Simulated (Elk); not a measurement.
# Magnetic state of CrCl3 from several starts, part 2 of 2

Does CrCl3 prefer parallel or opposed moments, or none?

Elk 11.2.3 (patched build); PBE with U = 3.50 eV on Cr d; all-electron APW+lo, Dirac cores, scalar-relativistic bands.

So far. Step 2 (Run 1 (ferro ++)): After 23 cycles the largest moment stands at 2.92 μB.

## 3. Run 2 (antiferro +-)

Another pattern of signs weighs the neighbour shells otherwise.

File elk.in:

```
tasks
  0

xctype
  20

rgkmax
  7.0

nempty
  8

swidth
  0.003675

reducebf
  0.6

epsengy
  1e-05

maxscl
  100

lmaxi
  3

spinpol
  .true.

sppath
  './'

avec
  5.66550291477 3.27097963298 11.26604901093
  -5.66550291477 3.27097963298 11.26604901093
  0.00000000000 -6.54195926596 11.26604901093

atoms
  2
  'Cr.in'
  2
  0.3334694100 0.3334694100 0.3334694100   0.000000 0.000000 -0.300000
  0.6665305900 0.6665305900 0.6665305900   0.000000 0.000000 0.300000
  'Cl.in'
  6
  0.7189922000 0.0743753200 0.4306540800   0.000000 0.000000 0.000000
  0.9256246800 0.5693459200 0.2810078000   0.000000 0.000000 0.000000
  0.0743753200 0.4306540800 0.7189922000   0.000000 0.000000 0.000000
  0.5693459200 0.2810078000 0.9256246800   0.000000 0.000000 0.000000
  0.2810078000 0.9256246800 0.5693459200   0.000000 0.000000 0.000000
  0.4306540800 0.7189922000 0.0743753200   0.000000 0.000000 0.000000

ngridk
  6 6 6

dft+u
  1 1
  1 2 0.128623 0.000000
```

Started as:

```sh
> OMP_NUM_THREADS=4 elk
```

Numbers of over 12 decimals in the logs are rounded to 6 here.

The log of the run:

```text
Warning(init1): few empty states an atom for a second variation :    8.000000000
 they are its basis, with spin, DFT+U, afieldc (12 by default), in Hartree-Fock and RDMFT; 30 and more for pressures
Warning(gndstate): forces or DFT+U at lmaxo under 8 : 6
  [figures from our tests cut]: type lmaxo 8 and lmaxapw 10

--- INFO.OUT ---
┌─────────────────────────┐
│ Elk code version 11.2.3 │
└─────────────────────────┘

All units are atomic (Hartree, Bohr, etc.)

┌─────────────────────────────────────────────────┐
│ Ground-state run starting from atomic densities │
└─────────────────────────────────────────────────┘

Lattice vectors :
   5.665502915       3.270979633       11.26604901
  -5.665502915       3.270979633       11.26604901
   0.000000000      -6.541959266       11.26604901

Species : 1 (Cr)
 parameters loaded from : Cr.in
 name : chromium
 nuclear charge    :   -24.00000000
 electronic charge :    24.00000000
 atomic mass :    94783.09202
 muffin-tin radius :    2.291611510
 number of radial points in muffin-tin :    993
 inner part over the whole radius :   0.9993740016E-02
 number on inner part of muffin-tin    :    699
 approximate nuclear radius :   0.6987106690E-04
 number of mesh points to nuclear radius :    329
 atomic positions (lattice), magnetic fields (Cartesian) :
  1 :   0.33346941  0.33346941  0.33346941    0.00000000  0.00000000 -0.30000000
  2 :  -0.33346941 -0.33346941 -0.33346941    0.00000000  0.00000000  0.30000000

Species : 2 (Cl)
 parameters loaded from : Cl.in
 name : chlorine
 nuclear charge    :   -17.00000000
 electronic charge :    17.00000000
 atomic mass :    64626.86550
 muffin-tin radius :    2.100643884
 number of radial points in muffin-tin :    793
 inner part over the whole radius :   0.9938128158E-02
 number on inner part of muffin-tin    :    554
 approximate nuclear radius :   0.6305718926E-04
 number of mesh points to nuclear radius :    253
 atomic positions (lattice), magnetic fields (Cartesian) :
  1 :  -0.28100780  0.07437532  0.43065408    0.00000000  0.00000000  0.00000000
  2 :  -0.07437532 -0.43065408  0.28100780    0.00000000  0.00000000  0.00000000
  3 :   0.07437532  0.43065408 -0.28100780    0.00000000  0.00000000  0.00000000
  4 :  -0.43065408  0.28100780 -0.07437532    0.00000000  0.00000000  0.00000000
  5 :   0.28100780 -0.07437532 -0.43065408    0.00000000  0.00000000  0.00000000
  6 :   0.43065408 -0.28100780  0.07437532    0.00000000  0.00000000  0.00000000

Total number of atoms per unit cell :    8
Total muffin-tin volume :    333.7872930
 ratio of muffin-tin to unit cell volume :   0.2664591300

Spin treatment :
 spin-polarised
 global magnetic field (Cartesian) :    0.000000000       0.000000000       0.000000000
 collinear magnetisation in z-direction

Number of Bravais lattice symmetries :   12
Number of crystal symmetries         :    6
Crystal has inversion symmetry
Real symmetric eigensolver will be used

k-point grid :      6     6     6
k-point offset :    0.000000000       0.000000000       0.000000000
k-point set is reduced with full crystal symmetry group
Total number of k-points :       40

Muffin-tin radius times maximum |G+k| :    7.000000000
 using average radius
Maximum |G+k| for APW functions       :    3.258260239
Maximum (1/2)|G+k|²                   :    5.308129892
Maximum |G| for potential and density :    12.00000000
Constant for pseudocharge density :    7
 order of it for each species :   14  14
 order of it for pair densities of each species (exact exchange by exxq0 0: 14) :   11   9
Radial integration step length :    1

G-vector grid sizes :     50    50    50
Number of G-vectors :    36529

Maximum angular momentum used for
 APW functions            :    8
 outer part of muffin-tin :    6
 inner part of muffin-tin :    3

Number of empty states         :     64
Total number of valence states :    200
Total number of core states    :     80

Third-order local-orbitals added for an l without core states : T
Total number of local-orbitals :     76

Exchange-correlation functional :     20     0     0
 Perdew-Burke-Ernzerhof, Phys. Rev. Lett. 77, 3865 (1996)
 gradient requirement :    1
 generalised gradient approximation (GGA)

DFT+U calculation
 fully localised limit (FLL)
 see Phys. Rev. B 52, R5467 (1995)
 species : 1 (Cr), l = 2, U =   0.12862300, J =   0.00000000

Smearing type :    3
 Fermi-Dirac
Smearing width :   0.3675000000E-02
Effective electronic temperature (K) :    1160.473216

Mixing type :    3
 Broyden mixing, J. Phys. A: Math. Gen. 17, L317 (1984)

Kohn-Sham potential initialised from atomic data

┌──────────────────────────────┐
│ Self-consistent loop started │
└──────────────────────────────┘

┌─────────────────┐
│ Loop number : 1 │
└─────────────────┘

Energies :
 Fermi                       :     0.79528873640707E-01
 sum of occupied eigenvalues :     -2812.5276159075
 electron kinetic            :      4898.5339768619
 core electron kinetic       :      4595.6214650178
 Coulomb                     :     -9504.4487653585
 Coulomb potential           :     -7381.2430192730
 nuclear-nuclear             :     -633.33498166772
 electron-nuclear            :     -10375.910685822
 Hartree                     :      1504.7969021309
 Madelung                    :     -5813.8272557220
 xc potential                :     -329.61813641003
 xc effective B-field        :    -0.257002
 external B-field            :      0.000000
 exchange                    :     -259.61052236502
 correlation                 :     -6.137218
 DFT+U                       :     0.240692
 electron entropic           :    -0.37197859018938E-03
 total energy                :     -4871.4222088810
 (external B-field energy excluded from total)

Density of states at Fermi energy :    3.653985969
 (states/Hartree/unit cell)

Estimated indirect band gap :   0.4364837915E-01
 from k-point 4 to k-point 24
Estimated direct band gap   :   0.4431711348E-01
 at k-point 27

Charges :
 core                        :    80.00000000
 valence                     :    70.00000000
 interstitial                :    13.48959932
 muffin-tins (core leakage)
  species : 1 (Cr)
   atom 1                    :    21.44424469     ( -0.2207883245E-06)
   atom 2                    :    21.44424469     ( -0.2207883245E-06)
  species : 2 (Cl)
   atom 1                    :    15.60365188     (  0.3180660152E-04)
   atom 2                    :    15.60365188     (  0.3180660152E-04)
   atom 3                    :    15.60365188     (  0.3180660152E-04)
   atom 4                    :    15.60365188     (  0.3180660152E-04)
   atom 5                    :    15.60365188     (  0.3180660152E-04)
   atom 6                    :    15.60365188     (  0.3180660152E-04)
 total in muffin-tins        :    136.5104007
 total calculated charge     :    150.0007917
 total charge                :    150.0000000
 error                       :   0.7917264544E-03

Moments :
 interstitial                :  -0.2483882852E-15
 muffin-tins
  species : 1 (Cr)
   atom 1                    :    2.283675335
   atom 2                    :   -2.283675335
  species : 2 (Cl)
   atom 1                    :   0.1823495563E-03
   atom 2                    :  -0.1823495563E-03
   atom 3                    :   0.1823495563E-03
   atom 4                    :  -0.1823495563E-03
   atom 5                    :  -0.1823495563E-03
   atom 6                    :   0.1823495563E-03
 total in muffin-tins        :    0.000000000
 total moment                :  -0.2483882852E-15

[... earlier loops left out ...]

┌──────────────────┐
│ Loop number : 23 │
└──────────────────┘

Energies :
 Fermi                       :     0.76111950077789E-01
 sum of occupied eigenvalues :     -2801.9405546744
 electron kinetic            :      4909.2017175705
 core electron kinetic       :      4594.0411841962
 Coulomb                     :     -9513.6704570012
 Coulomb potential           :     -7365.7088639229
 nuclear-nuclear             :     -633.33498166772
 electron-nuclear            :     -10409.758255722
 Hartree                     :      1529.4227803890
 Madelung                    :     -5830.8160250397
 xc potential                :     -345.05318644352
 xc effective B-field        :    -0.380222
 external B-field            :      0.000000
 exchange                    :     -260.69097898863
 correlation                 :     -6.146596
 DFT+U                       :     0.351331
 electron entropic           :    -0.10957420081571E-06
 total energy                :     -4870.9549839182
 (external B-field energy excluded from total)

Density of states at Fermi energy :   0.5011245635E-03
 (states/Hartree/unit cell)

Estimated indirect band gap :   0.1059666612
 from k-point 13 to k-point 39
Estimated direct band gap   :   0.1065605355
 at k-point 30

Charges :
 core                        :    80.00000000
 valence                     :    70.00000000
 interstitial                :    12.87885753
 muffin-tins (core leakage)
  species : 1 (Cr)
   atom 1                    :    22.32893795     ( -0.2207928631E-06)
   atom 2                    :    22.32893795     ( -0.2207928631E-06)
  species : 2 (Cl)
   atom 1                    :    15.41054443     (  0.3217236721E-04)
   atom 2                    :    15.41054443     (  0.3217236721E-04)
   atom 3                    :    15.41054443     (  0.3217236721E-04)
   atom 4                    :    15.41054443     (  0.3217236721E-04)
   atom 5                    :    15.41054443     (  0.3217236721E-04)
   atom 6                    :    15.41054443     (  0.3217236721E-04)
 total in muffin-tins        :    137.1211425
 total calculated charge     :    150.0014365
 total charge                :    150.0000000
 error                       :   0.1436451034E-02

Moments :
 interstitial                :  -0.6284686487E-16
 muffin-tins
  species : 1 (Cr)
   atom 1                    :    2.883981816
   atom 2                    :   -2.883981816
  species : 2 (Cl)
   atom 1                    :   0.1718878544E-03
   atom 2                    :  -0.1718878544E-03
   atom 3                    :   0.1718878544E-03
   atom 4                    :  -0.1718878544E-03
   atom 5                    :  -0.1718878544E-03
   atom 6                    :   0.1718878544E-03
 total in muffin-tins        :    0.000000000
 total moment                :  -0.6284686487E-16

┌──────────────────────────────┐
│ Self-consistent loop stopped │
└──────────────────────────────┘

Warning : forces or DFT+U at lmaxo under 8 : 6

Wrote STATE.OUT
```

The job ended after 13 min (4 threads of Arm Neoverse V1, shared host; peak memory 0.61 GiB).

Spin moment in the muffin-tin sphere by atom:

```
atom  spin moment in the muffin-tin sphere (μB)
 Cr1                                       2.88
 Cr2                                      -2.88
 Cl3                                       0.00
 Cl4                                       0.00
 Cl5                                       0.00
 Cl6                                       0.00
 Cl7                                       0.00
 Cl8                                       0.00
```

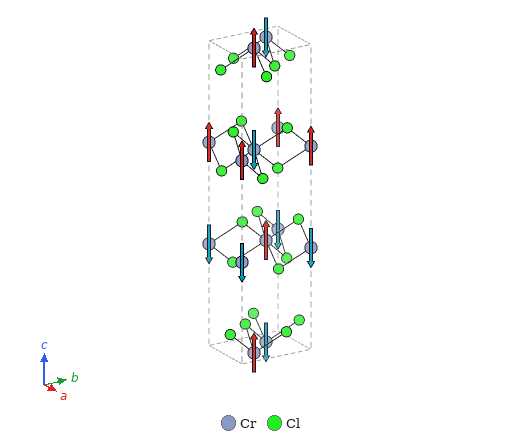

Spin moment in the muffin-tin sphere as arrows, the longest 2.88 μB. Up and down stand for the sign. Arrows give size and sign along the axis of quantisation, drawn up and down the page. The two directions have two colours. Bonds to atoms that aren't drawn are left out. Some periodic images of atoms are drawn too.

This step gave:

```yaml
density_of_states_at_the_fermi_level: 1.84e-5 states/eV/cell
moment_between_the_spheres: 0 μB
magnetization: 0 μB
final_state: antiferromagnetic
```

It lies 13.5 meV a seeded atom over the first start, and its largest moment is 2.88 μB against 2.92 μB.

## 4. Order 3, typed as no spin polarisation

This run holds no moments, which gives a state to set the others against.

elk.in: that of step 3 with these lines changed.

```diff
@@ -15,5 +15,2 @@
 
-reducebf
-  0.6
-
 epsengy
@@ -26,5 +23,2 @@
   3
-
-spinpol
-  .true.
 
@@ -42,4 +36,4 @@
   2
-  0.3334694100 0.3334694100 0.3334694100   0.000000 0.000000 -0.300000
-  0.6665305900 0.6665305900 0.6665305900   0.000000 0.000000 0.300000
+  0.3334694100 0.3334694100 0.3334694100   0.000000 0.000000 0.000000
+  0.6665305900 0.6665305900 0.6665305900   0.000000 0.000000 0.000000
   'Cl.in'
```

Started as:

```sh
> OMP_NUM_THREADS=4 elk
```

The log of the run:

```text
Warning(init1): few empty states an atom for a second variation :    8.000000000
 they are its basis, with spin, DFT+U, afieldc (12 by default), in Hartree-Fock and RDMFT; 30 and more for pressures
Warning(gndstate): forces or DFT+U at lmaxo under 8 : 6
  [figures from our tests cut]: type lmaxo 8 and lmaxapw 10

--- INFO.OUT ---
┌─────────────────────────┐
│ Elk code version 11.2.3 │
└─────────────────────────┘

All units are atomic (Hartree, Bohr, etc.)

┌─────────────────────────────────────────────────┐
[...]
atom 3                    :    15.39257888     (  0.3207558390E-04)
   atom 4                    :    15.39257888     (  0.3207558390E-04)
   atom 5                    :    15.39257888     (  0.3207558390E-04)
   atom 6                    :    15.39257888     (  0.3207558390E-04)
 total in muffin-tins        :    137.0636018
 total calculated charge     :    150.0012117
 total charge                :    150.0000000
 error                       :   0.1211731593E-02

┌──────────────────────────────┐
│ Self-consistent loop stopped │
└──────────────────────────────┘

Warning : forces or DFT+U at lmaxo under 8 : 6

Wrote STATE.OUT

[key lines of the parts left out:]
total energy                :     -4870.7224906037
```

The job ended after 5.1 min (4 threads; peak memory 0.48 GiB).

Numbers from this step:

- density of states at the Fermi level: 11.16 states/eV/cell
- final state: non-magnetic (no spin polarisation)

It lies 3177 meV a seeded atom over the first start.

## 5. Energies of the orders

These are free energies at a smearing of 0.1 eV, so its entropy term is in the differences. They are divided by the number of seeded atoms, so that cells of unlike size compare.

Orders:

```
               start        final state  typed order kept  energy over the lowest (meV a seeded atom)  largest sphere moment (μB)  net moment (μB a primitive cell)  DOS at the Fermi level (states/eV a primitive cell)  mesh matched  CPU time (s)
            ferro ++      ferromagnetic               yes                                           0                       2.917                                 6                                                    0           yes          3074
        antiferro +-  antiferromagnetic               yes                                       13.52                       2.884                                 0                                                    0           yes          2981
no spin polarisation       non-magnetic                 -                                        3177                           0                                 0                                                11.16           yes          1192
```

## 6. Results

| Property | Result |
| --- | --- |
| lowest state found | ferromagnetic (typed ferro ++) |
| largest site moment | 2.92 μB |
| next state | antiferromagnetic, 13.5 meV a seeded atom higher |
| run without spin seeds, over the lowest | 3177 meV a seeded atom |

**Reading.** The lowest state found is ferromagnetic, reached from the start ferro ++, with moments up to 2.92 μB. The next state costs 14 meV a seeded atom. Under a U a spinless open shell is left with part-filled orbitals, which the U penalises, so its energy is no clean measure of what the moments gain. This is the lowest of 3 finished starts, no proof of the ground state. With a GGA and lmaxo under 10 this build's totals carry angular errors that reach some ten meV an atom in oxides, so smaller differences are in doubt.

[Logs and program files are shortened in this print: banners, set-up blocks, solver, clock and traceback lines can be left out without a mark of their own.]

[Logs are printed without paths, hosts, clocks, repeated set-up lines and the standing remarks that a program may print on its own settings, such as how far it seeks lower states.]

[Hosts, paths, dates, database ids (printed as entryN), source tags and the programs' standing remarks are cut or masked in the printed files.]

[Where a cell is said to come from a database of computed structures, the database is the Materials Project.]
